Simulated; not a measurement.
# I on the P site in BP: how the atoms around it move

I on the P site in BP, a crystal with space group F4̄3m: charge state +1, in a supercell of 54 atoms whose total spin moment was set to 1 μB. The atoms were relaxed with r²SCAN.

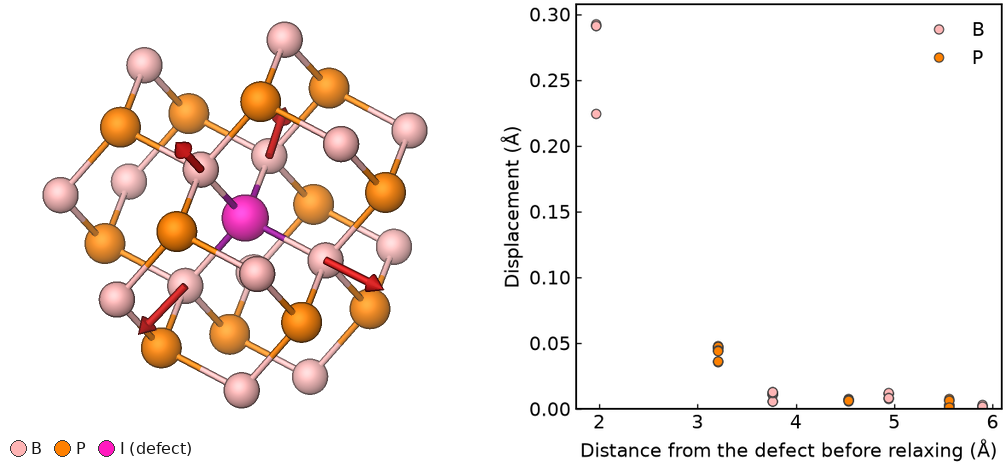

Left: the surroundings of the defect before relaxing, with arrows 5 times as long as the displacements. Right: how far each other atom moves.

The nearest neighbours of the I atom are four B. Their distance from it grows from 1.96 to 2.24 Å on average. The largest displacement of another atom is 0.29 Å; beyond 4.8 Å, half the shortest distance between a defect and its periodic image, no atom moves by more than 0.02 Å.

The run (relaxation of atoms, r2SCAN, spin-polarised, B27P26I, 54 atoms, charge +1, k-mesh 2×2×2, cutoff 500 eV) took 8.4 min on 4 threads of Arm Neoverse V1, shared host.
